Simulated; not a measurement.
**hypothetical GdMg2Si2: which magnetic order is lowest**

A self-consistent run ends on one state, which hangs on the start. Several orders of hypothetical GdMg2Si2 are therefore started and their energies compared.

Main program and level: unnamed code; PBEsol with U = 6 eV on Gd f; plane-wave spin-polarised DFT, collinear, default PAW files, relaxation of atoms and cell.

**1. Starting point**

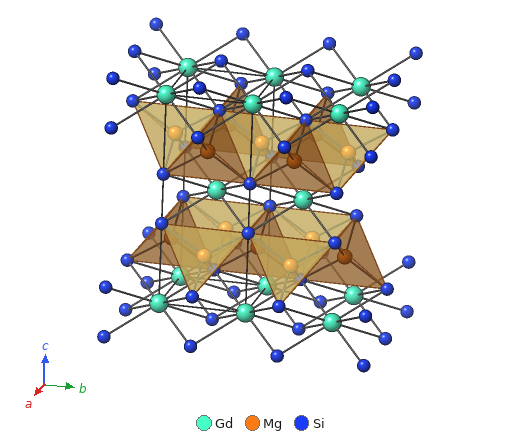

The starting structure, seen slightly off an axis (gadolinium teal, magnesium orange, silicon blue). 1×2×1 cells are drawn. This picture shows the conventional cell, with its axes. Some periodic images of atoms are drawn too.

**2. Coarse relaxation**

Cell and atoms are relaxed together, until forces and stress fall under their thresholds.

The input, input.yaml:

```yaml
crystal:
  lattice:
    - [-2.182842, 2.182842, 5.388145]
    - [2.182842, -2.182842, 5.388145]
    - [2.182842, 2.182842, -5.388145]
  atoms:
    - { symbol: Gd, position: [0.0, 0.0, 0.0], spin: 7.0 }
    - { symbol: Mg, position: [0.25, 0.75, 0.5] }
    - { symbol: Mg, position: [0.75, 0.25, 0.5] }
    - { symbol: Si, position: [0.61866134, 0.61866134, 0.0] }
    - { symbol: Si, position: [0.38133866, 0.38133866, 0.0] }
magnetization:
  spin_polarized: true
kpoints:
  mp_grid: { grid: [8, 8, 8] }
hamiltonian:
  xc: pbesol
  hubbard: { sites: [{ species: Gd, l: f, u_eff: 6.0 }] }
scf:
  occupations: { method: fermi_dirac, width: 0.1 }
  lower_state_search: "off"
relax:
  adjacent_minimum: "off"
  f_tol: 0.05
  max_steps: 40
  cell: { stress_tol: 0.5 }
```

Started as:

```sh
$ dft run input.yaml --threads 2 --pin off --max-ram 5120MiB --backend cpu --events-out ev --progress --plain --runs-dir out
```

Numbers of over 12 decimals in the logs are rounded to 6 here.

Output:

```text
basis.fft_grid_basis auto: the FFT boxes are laid along the combinations [[1, 0, 1], [0, 1, 1], [0, 0, 1]] of the cell's own vectors, 4.366, 4.366 and 6.210 Å long. The dense box has 30×30×45 points. Along the cell's own vectors, as sized, it would have 45×45×45, 2.25 times as many. Of the 16 symmetry operations that the crystal satisfies within crystal.symmetry.tolerance (time reversal apart; of a slab, those that k [...]
Gd: projections on atomic orbitals take those of the free atom [Kr 4d10] 4f7 5s2 5p6 5d1 6s2, of charge +0.00 (hamiltonian.pseudopotentials.projection_atoms); the dataset's partial waves leave at most 2.5e-4 of an orbital's norm unspanned inside its sphere
Mg: projections on atomic orbitals take those of the free atom [He] 2s2 2p6 3s2, of charge +0.00 (hamiltonian.pseudopotentials.projection_atoms); the dataset's partial waves leave at most 2.0e-8 of an orbital's norm unspanned inside its sphere
Si: projections on atomic orbitals take those of the free atom [Ne] 3s2 3p2, of charge +0.00 (hamiltonian.pseudopotentials.projection_atoms); the dataset's partial waves leave at most 6.1e-8 of an orbital's norm unspanned inside its sphere
Engine: dft, aarch64-unknown-linux-gnu
Pseudopotentials: kind: paw
Pseudopotential: Gd, paw, valence charge 18, recommended cutoff 420 eV (normal), Gd.paw
Pseudopotential: Mg, paw, valence charge 10, recommended cutoff 420 eV (normal), Mg.paw
Pseudopotential: Si, paw, valence charge 4, recommended cutoff 420 eV (normal), Si.paw
Functional definition: PBEsol
  exchange = pbesol_x
  correlation = pbesol_c
Crystal: 5 atoms, lattice volume = 102.694 Å³
Basis set: ecut = 420 eV, 2067 PW (Γ), FFT grids on a1+a3, a2+a3, a3, exchange–correlation on 60×60×90 points (8 copies of the dense FFT grid, shifted against one another)
Bands: 32, of which v1, the nominal top of the filled ones, is band 23 counted from 1 (22 counted from 0)
Symmetry: 16 space group operations
Space group: I4/mmm (ITA 139), of the structure as read, at distance tolerance 4.7e-5 Å
Magnetic group: BNS 139.531 (UNI 1191), of the structure as read, at distance tolerance 4.7e-5 Å
k-points: 59 of 512
Non-local potential: Gd, projectors of the file, l = 0: 3, l = 1: 2, l = 2: 2, l = 3: 3
Non-local potential: Mg, projectors of the file, l = 0: 3, l = 1: 2, l = 2: 1
Non-local potential: Si, projectors of the file, l = 0: 2, l = 1: 2, l = 2: 2
PAW form: soft (Blöchl's): semilocal exchange-correlation on the pseudo side does not see the compensation charge
PAW frozen core: Gd, regenerated for the run's functional, and the local potential with it (the file was generated under x = pbe(κ = 0.804, μ = 0.219515), c = pbe(β = 0.066725))
PAW frozen core: Mg, regenerated for the run's functional, and the local potential with it (the file was generated under x = pbe(κ = 0.804, μ = 0.219515), c = pbe(β = 0.066725))
PAW frozen core: Si, regenerated for the run's functional, and the local potential with it (the file was generated under x = pbe(κ = 0.804, μ = 0.219515), c = pbe(β = 0.066725))
PAW one-centre angular grid: Gd, 590 points (default); XC on 64 Gauss nodes
PAW one-centre angular grid: Mg, 110 points (default); XC on 64 Gauss nodes
PAW one-centre angular grid: Si, 110 points (default); XC on 64 Gauss nodes
Initial density: superposition of atomic densities (chi_scale 0.1, normalization cell, long waves kept (reshape's long-wave potential 0.00 eV rms))
Starting moments: Σ|m| = 7 μB on 1 of 5 sites
Initial wavefunctions: pseudopotential atomic-orbital guess
Functional: x = pbesol(κ = 0.804, μ = 0.123457), c = pbesol(β = 0.046)
SCF iter   1: F=—  HF=-14293.964285 eV  |F-HF|=—  |Δ(HF+E_count)|=         —  Δρ=1.68e-1 (↑1.42e-1 ↓1.68e-1)  dr2=1.71e0  dr2_m=2.25e1  M=7.626 μB ∫|m|=7.773 μB  β_m=1.00  ethr=3.10e-3  ⟨swp⟩=6.2  Hψ=17193  notcnv=0
[...]
SCF 1 converged in 12 iterations: F = -14296.527546 eV  dr2 = 2.75e-8
[...]
relax step   1: F+E_penalty+E_count = -14296.52754623 eV  Δ(F+E_penalty+E_count) = +0.000e0 eV  max|allowed force component| = 1.760e0 eV/Å  Δτ_max = 0.0000 Å  P = -0.919 GPa  Ω = 102.694 Å³  (12 SCF iters, dr2 threshold 1.00e-7 eV, accepted)
[...]
relax step   2: F+E_penalty+E_count = -14296.99187161 eV  Δ(F+E_penalty+E_count) = -4.643e-1 eV  max|allowed force component| = 1.929e-1 eV/Å  Δτ_max = 0.1624 Å  P = +1.110 GPa  Ω = 98.258 Å³  energy of the carried Pulay correction = +6.559e-4 eV  (8 SCF iters, dr2 threshold 5.00e-7 eV, accepted)
[...]
relax step   4: F+E_penalty+E_count = -14297.01109153 eV  Δ(F+E_penalty+E_count) = -6.278e-3 eV  max|allowed force component| = 2.789e-2 eV/Å  Δτ_max = 0.0158 Å  P = -0.040 GPa  Ω = 99.642 Å³  energy of the carried Pulay correction = +4.481e-4 eV  (6 SCF iters, dr2 threshold 5.00e-7 eV, accepted)
[...]
relax step   5: F+E_penalty+E_count = -14297.01181352 eV  Δ(F+E_penalty+E_count) = -7.220e-4 eV  max|allowed force component| = 2.882e-2 eV/Å  Δτ_max = 0.0000 Å  P = -0.024 GPa  Ω = 99.642 Å³  stress off target by 1.17e-1 GPa  SCF on the basis re-selected at this cell (its energy is not comparable with the rows above)  (5 SCF iters)
basis re-selected at this cell: Δ(F+E_penalty+E_count) = -7.220e-4 eV, ΔP = +0.016 GPa vs the last step (what re-selecting the basis moved, of the pressure what is left beyond the Pulay correction that the steps carried, after the strain that the cell walked since its last selection, with what the two solves' SCF thresholds leave and, on support functions, any second-order correction that the steps lacked; it is no m [...]
SCF converged after 5 iterations
Magnetization: 7.2150 μB (26.6075 up, 19.3925 down)
Absolute magnetization: 7.3656 μB (∫|ρ↑−ρ↓|, with the PAW one-centre terms)
Spin contamination: 0.0521 ħ² per cell (⟨S²⟩ above its minimum at these occupations)
Per-site moments (μB) at R_I (Å): [(7.121980, 1.305707), (-0.00619084, 1.110632), (-0.00619084, 1.110632), (-0.013944, 0.964804), (-0.013944, 0.964804)]
Free energy (F): -14297.011814 eV
Harris-Foulkes:  -14297.011814 eV  (|F-HF|=3.02e-10)
Internal energy: -14296.947884 eV  (E = F + TS)
E sigma→0 (E₀):  -14296.979849 eV
Entropy (-TS):   -0.063930 eV (-12.786 meV/atom)
Fermi energy:    9.669042 eV
--- Per-component energies (eV) ---
  E_band       = -698.831901
  E_kinetic    = 637.733058
  E_local      = -5454.729557  (includes V_loc(G=0)·N_el)
  E_nonlocal   = 532.238394
  E_hartree    = 2094.562596
  E_xc         = -400.789077
  E_vxc        = -423.599051  (∫ρ·V_xc dr)
  E_hubbard    = 0.066142  (on-site DFT+U / exact-exchange correction)
  E_vhub       = -20.914502  (the Hubbard potential's part of the band-sum identity)
  E_paw        = -7903.770149  (= ΣΔE_a)
  E_vpaw       = -158.685001  (= ΣTr[D̂ρ^β])
  E_aug_tail   = 0.000007  (compensation charges beyond the density's cutoff)
  E_ewald      = -3803.101316
  E_core_change = 0.842017  (= ΣΔE_core)
  E_smearing   = -0.063930  (= −TS)
  E_closure    = 0.000000  (closes the sum)
  Σ components = -14297.011814   (vs F -14297.011814, Δ=0.00e0)
--- Forces (eV/Å), atoms counted from 1 ---
  atom   1  Gd    -0.00000000     0.00000000     0.00000000
  atom   2  Mg     0.00000000     0.00000000     0.00000000
  atom   3  Mg     0.00000000    -0.00000000     0.00000000
  atom   4  Si     0.00000000    -0.00000000    -0.02882113
  atom   5  Si     0.00000000    -0.00000000     0.02882113
  max |Σ_I F_I| component: 1.73e-17 eV/Å
--- Stress (GPa, compression-positive) ---
        0.021763       0.000000       0.000000
        0.000000       0.021763       0.000000
       -0.000000       0.000000      -0.116749
  P = ⅓ Tr σ = -0.0244 GPa (-0.244 kbar)
Occupation matrices written to <dir>
--- Relaxed structure (4 steps of the walk, 4 accepted, 1 SCFs on fresh bases) ---
  F+E_penalty+E_count = -14297.01181352 eV   max|allowed force component| = 2.882e-2 eV/Å   (the final SCF, on the basis selected at the relaxed cell)
  cell:  # Å, volume = 99.6424 Å³
    - [-2.079881, 2.079881, 5.758467]
    - [2.079881, -2.079881, 5.758467]
    - [2.079881, 2.079881, -5.758467]
  atoms:
    - { symbol: Gd, position: [-1.54536908058129e-18, -1.5453690805812898e-18, 0] }
    - { symbol: Mg, position: [0.25, 0.75, 0.5] }
    - { symbol: Mg, position: [0.75, 0.25, 0.5] }
    - { symbol: Si, position: [0.601543, 0.601543, 0] }
    - { symbol: Si, position: [0.398457, 0.398457, 0] }
```

Wall time 52 s (2 threads of Arm Neoverse V2, shared host); peak memory 0.72 GiB; 1.7 min of CPU time.

Relaxation path:

```tsv
step	energy less that of the first step (eV)	largest force component (eV/Å)	pressure (GPa)	volume (Å³)
1	0.0000	1.7603	-0.92	102.69
2	-0.4643	0.1929	1.11	98.26
3	-0.4773	0.1649	-0.58	100.41
4	-0.4835	0.0279	-0.04	99.64
5*	-0.4843	0.0288	-0.02	99.64
```

Relaxation steps marked * repeat the geometry before them on a plane-wave basis chosen anew for their cell, so energy and pressure can jump there.

The run keeps the 16 symmetry operations that it works with, so distortions that break them were not tested.

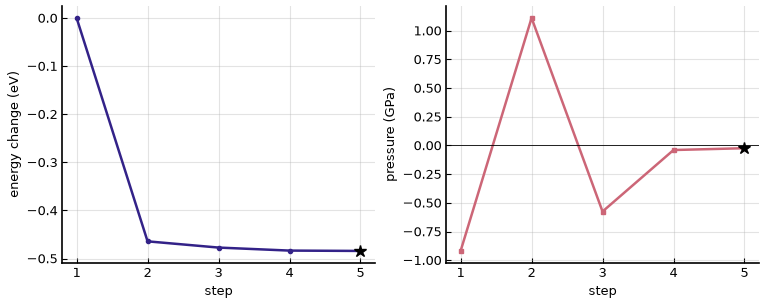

Energy and pressure along the relaxation. Stars mark steps on a basis chosen anew.

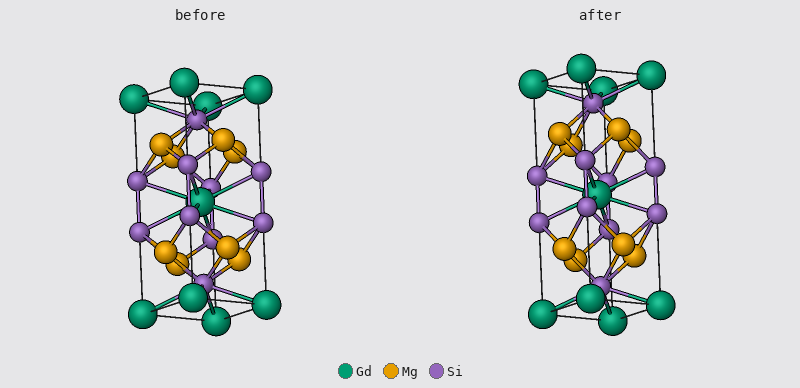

Before and after, at one scale.

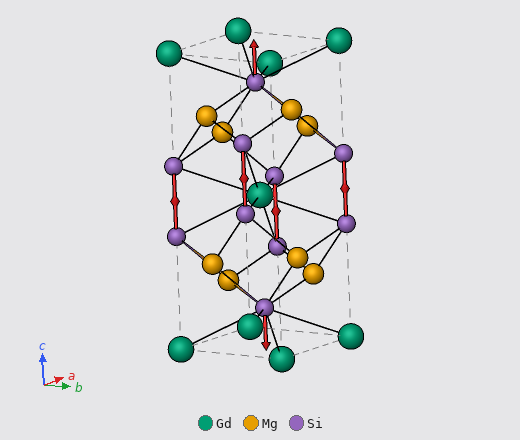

Displacements in the relaxation, exaggerated, measured against the changing cell; the longest in the cell stands for 0.20 Å. Some periodic images of atoms are drawn too.

```tsv
conventional cell, symmetrised	before	after	change
a (Å)	4.366	4.160	-4.7 %
b (Å)	4.366	4.160	-4.7 %
c (Å)	10.776	11.517	+6.9 %
volume (Å³/atom)	20.54	19.93	-3.0 %
```

The atoms that moved most (Å, as changes of fractional coordinates times the final cell):

```tsv
atom	dx	dy	dz	length
Si4	0.000	0.000	-0.197	0.197
Si5	0.000	0.000	0.197	0.197
```

The relaxed structure:

```cif
data_structure
_symmetry_space_group_name_H-M 'P 1'
_symmetry_Int_Tables_number 1
_cell_length_a 6.4662
_cell_length_b 6.4662
_cell_length_c 6.4662
_cell_angle_alpha 142.474
_cell_angle_beta 142.474
_cell_angle_gamma 54.115
_cell_volume 99.64
loop_
_atom_site_label
_atom_site_type_symbol
_atom_site_fract_x
_atom_site_fract_y
_atom_site_fract_z
_atom_site_occupancy
Gd1 Gd 0.00000 0.00000 0.00000 1
Mg2 Mg 0.25000 0.75000 0.50000 1
Mg3 Mg 0.75000 0.25000 0.50000 1
Si4 Si 0.60154 0.60154 0.00000 1
Si5 Si 0.39846 0.39846 0.00000 1
```

The relaxation ends with a largest force component of 0.029 eV/Å and a pressure of -0.02 GPa.

**3. Relaxation**

This relaxation starts from the cell in which the run before ended, with a plane-wave basis chosen for that cell.

input.yaml, the sections that differ from step 2:

```yaml
crystal:
  lattice:
    - [-2.07988142, 2.07988142, 5.75846739]
    - [2.07988142, -2.07988142, 5.75846739]
    - [2.07988142, 2.07988142, -5.75846739]
  atoms:
    - { symbol: Gd, position: [0.0, 0.0, 0.0], spin: 7.0 }
    - { symbol: Mg, position: [0.25, 0.75, 0.5] }
    - { symbol: Mg, position: [0.75, 0.25, 0.5] }
    - { symbol: Si, position: [0.60154262, 0.60154262, 0.0] }
    - { symbol: Si, position: [0.39845738, 0.39845738, 0.0] }
kpoints:
  mp_grid: { grid: [12, 12, 12] }
relax:
  adjacent_minimum: "off"
  f_tol: 0.01
  max_steps: 60
  cell: {}
# magnetization, hamiltonian, scf: as in step 2
```

Output:

```text
[...]
Crystal: 5 atoms, lattice volume = 99.642 Å³
Basis set: ecut = 420 eV, 1951 PW (Γ), FFT grids on a1+a3, a2+a3, a3, exchange–correlation on 60×60×90 points (8 copies of the dense FFT grid, shifted against one another)
Bands: 32, of which v1, the nominal top of the filled ones, is band 23 counted from 1 (22 counted from 0)
Symmetry: 16 space group operations
[...]
k-points: 163 of 1728
[...]
Starting moments: Σ|m| = 7 μB on 1 of 5 sites
[...]
SCF iter   1: F=—  HF=-14294.394804 eV  |F-HF|=—  |Δ(HF+E_count)|=         —  Δρ=1.71e-1 (↑1.43e-1 ↓1.71e-1)  dr2=1.47e0  dr2_m=2.23e1  M=7.558 μB ∫|m|=7.695 μB  β_m=1.00  ethr=3.10e-3  ⟨swp⟩=6.3  Hψ=47406  notcnv=0
[...]
SCF iter  19: F=-14297.004946 eV  HF=-14297.004946 eV  |F-HF|=8.66e-9  |Δ(HF+E_count)|=   6.79e-8  Δρ=4.11e-6 (↑4.11e-6 ↓3.42e-6)  dr2=2.09e-8  dr2_m=1.02e-8  M=7.214 μB ∫|m|=7.367 μB  ethr=1.55e-10  ⟨swp⟩=2.6  Hψ=34299  notcnv=0
SCF 1 converged in 19 iterations: F = -14297.004946 eV  dr2 = 2.09e-8
[...]
relax step   1: F+E_penalty+E_count = -14297.00494643 eV  Δ(F+E_penalty+E_count) = +0.000e0 eV  max|allowed force component| = 5.104e-2 eV/Å  Δτ_max = 0.0000 Å  P = -0.072 GPa  Ω = 99.642 Å³  (19 SCF iters, dr2 threshold 1.00e-7 eV, accepted)
[...]
relax step   2: F+E_penalty+E_count = -14297.00510873 eV  Δ(F+E_penalty+E_count) = -1.623e-4 eV  max|allowed force component| = 1.933e-2 eV/Å  Δτ_max = 0.0022 Å  P = -0.001 GPa  Ω = 99.549 Å³  energy of the carried Pulay correction = +1.464e-5 eV  (5 SCF iters, dr2 threshold 1.63e-7 eV, accepted)
[...]
relax step   4: F+E_penalty+E_count = -14297.00511347 eV  Δ(F+E_penalty+E_count) = +1.027e-5 eV  max|allowed force component| = 3.274e-3 eV/Å  Δτ_max = 0.0000 Å  P = -0.014 GPa  Ω = 99.575 Å³  stress off target by 1.88e-2 GPa  SCF on the basis re-selected at this cell (its energy is not comparable with the rows above)  (4 SCF iters)
basis re-selected at this cell: Δ(F+E_penalty+E_count) = +1.027e-5 eV, ΔP = -0.000 GPa vs the last step (what re-selecting the basis moved, of the pressure what is left beyond the Pulay correction that the steps carried, after the strain that the cell walked since its last selection, with what the two solves' SCF thresholds leave and, on support functions, any second-order correction that the steps lacked; it is no m [...]
SCF converged after 4 iterations
Magnetization: 7.2118 μB (26.6059 up, 19.3941 down)
Absolute magnetization: 7.3654 μB (∫|ρ↑−ρ↓|, with the PAW one-centre terms)
[...]
Per-site moments (μB) at R_I (Å): [(7.121762, 1.304737), (-0.00656427, 1.111296), (-0.00656427, 1.111296), (-0.014103, 0.962316), (-0.014103, 0.962316)]
Free energy (F): -14297.005113 eV
[...]
Internal energy: -14296.936453 eV  (E = F + TS)
E sigma→0 (E₀):  -14296.970783 eV
Entropy (-TS):   -0.068661 eV (-13.732 meV/atom)
Fermi energy:    9.698135 eV
[...]
--- Forces (eV/Å), atoms counted from 1 ---
  atom   1  Gd     0.00000000     0.00000000     0.00000000
  atom   2  Mg     0.00000000     0.00000000     0.00000000
  atom   3  Mg     0.00000000     0.00000000     0.00000000
  atom   4  Si    -0.00000000     0.00000000     0.00327421
  atom   5  Si    -0.00000000     0.00000000    -0.00327421
  max |Σ_I F_I| component: 3.74e-17 eV/Å
--- Stress (GPa, compression-positive) ---
       -0.018777       0.000000       0.000000
        0.000000      -0.018777      -0.000000
        0.000000      -0.000000      -0.003703
  P = ⅓ Tr σ = -0.0138 GPa (-0.138 kbar)
Occupation matrices written to <dir>
--- Relaxed structure (3 steps of the walk, 3 accepted, 1 SCFs on fresh bases) ---
[...]
cell:  # Å, volume = 99.5751 Å³
    - [-2.078939, 2.078939, 5.759794]
    - [2.078939, -2.078939, 5.759794]
    - [2.078939, 2.078939, -5.759794]
  atoms:
    - { symbol: Gd, position: [0, 0, 0] }
    - { symbol: Mg, position: [0.250000, 0.750000, 0.500000] }
    - { symbol: Mg, position: [0.750000, 0.250000, 0.500000] }
    - { symbol: Si, position: [0.601257, 0.601257, 0] }
    - { symbol: Si, position: [0.398743, 0.398743, 0] }
```

Wall time 2 min (2 threads); peak memory 1.3 GiB; 3.9 min of CPU time.

Little changed from the start: no atom moved by 0.005 Å and no cell edge by 0.1 %.

**4. Order 1, typed as ferro +**

The first start has every moment pointing the same way.

input.yaml, the sections that differ from step 3:

```yaml
crystal:
  lattice:
    - [-2.07893933, 2.07893933, 5.75979432]
    - [2.07893933, -2.07893933, 5.75979432]
    - [2.07893933, 2.07893933, -5.75979432]
  atoms:
    - { symbol: Gd, position: [0.0, 0.0, 0.0], spin: 7.0 }
    - { symbol: Mg, position: [0.25, 0.75, 0.5] }
    - { symbol: Mg, position: [0.75, 0.25, 0.5] }
    - { symbol: Si, position: [0.60125738, 0.60125738, 0.0] }
    - { symbol: Si, position: [0.39874262, 0.39874262, 0.0] }
checkpoint:
  write: ground.run
  compress: false
  write_wavefunctions: false
  write_every: 100000
# magnetization, kpoints, hamiltonian, scf: as in step 3
# relax: removed
```

Output:

```text
[...]
Crystal: 5 atoms, lattice volume = 99.575 Å³
Basis set: ecut = 420 eV, 1951 PW (Γ), FFT grids on a1+a3, a2+a3, a3
Bands: 32, of which v1, the nominal top of the filled ones, is band 23 counted from 1 (22 counted from 0)
Symmetry: 16 space group operations
[...]
k-points: 163 of 1728
[...]
Starting moments: Σ|m| = 7 μB on 1 of 5 sites
[...]
SCF iter   1: F=—  HF=-14294.396651 eV  |F-HF|=—  |Δ(HF+E_count)|=         —  Δρ=1.71e-1 (↑1.43e-1 ↓1.71e-1)  dr2=1.48e0  dr2_m=2.23e1  M=7.558 μB ∫|m|=7.693 μB  β_m=1.00  ethr=3.10e-3  ⟨swp⟩=6.3  Hψ=47379  notcnv=0
[...]
SCF iter  20: F=-14297.005115 eV  HF=-14297.005115 eV  |F-HF|=8.19e-11  |Δ(HF+E_count)|=   3.61e-8  Δρ=3.68e-7 (↑2.80e-7 ↓3.68e-7)  dr2=2.09e-10  dr2_m=5.32e-11  M=7.212 μB ∫|m|=7.365 μB  ethr=1.87e-11  ⟨swp⟩=1.4  Hψ=29675  notcnv=0
SCF 1 converged in 20 iterations: F = -14297.005115 eV  dr2 = 2.09e-10
[...]
SCF converged after 20 iterations
an eigenvalue changed by more than its tolerance at an iteration that met the thresholds in force, so the SCF went on 1 time: the last check found none over its tolerance
Magnetization: 7.2118 μB (26.6059 up, 19.3941 down)
Absolute magnetization: 7.3655 μB (∫|ρ↑−ρ↓|, with the PAW one-centre terms)
[...]
Per-site moments (μB) at R_I (Å): [(7.121766, 1.304737), (-0.0065639, 1.111296), (-0.0065639, 1.111296), (-0.014104, 0.962316), (-0.014104, 0.962316)]
Free energy (F): -14297.005115 eV
[...]
Internal energy: -14296.936455 eV  (E = F + TS)
E sigma→0 (E₀):  -14296.970785 eV
Entropy (-TS):   -0.068661 eV (-13.732 meV/atom)
Fermi energy:    9.698142 eV
[...]
Occupation matrices written to <dir>
```

It took 58 s on 2 threads; peak memory 1.1 GiB; 1.9 min of CPU time.

Site moment by atom:

```tsv
atom	site moment (μB)
Gd1	7.12
Mg2	-0.01
Mg3	-0.01
Si4	-0.01
Si5	-0.01
```

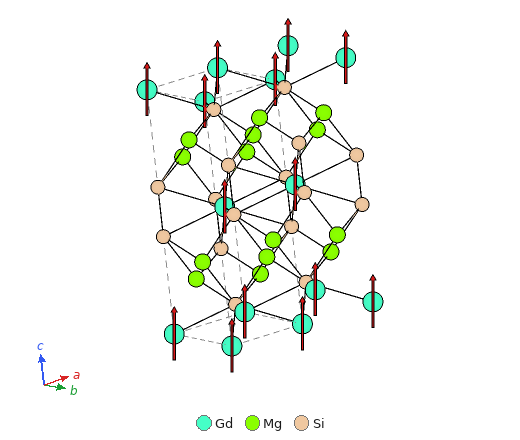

Site moment as arrows, the longest 7.12 μB. Up and down stand for the sign. Arrows give size and sign along the axis of quantisation, drawn up and down the page. 2×1×1 conventional cells are drawn. Some periodic images of atoms are drawn too.

The run ends ferromagnetic, with moments up to 7.12 μB.

(Part 1 of 2 ends here.)

[Logs and program files are shortened in this print: banners, set-up blocks, solver, clock and traceback lines can be left out without a mark of their own.]

[Logs are printed without paths, hosts, clocks, repeated set-up lines and the standing remarks that a program may print on its own settings, such as how far it seeks lower states.]

[Hosts, paths, dates, database ids (printed as entryN), source tags and the programs' standing remarks are cut or masked in the printed files.]

[Where a cell is said to come from a database of computed structures, the database is the Materials Project.]
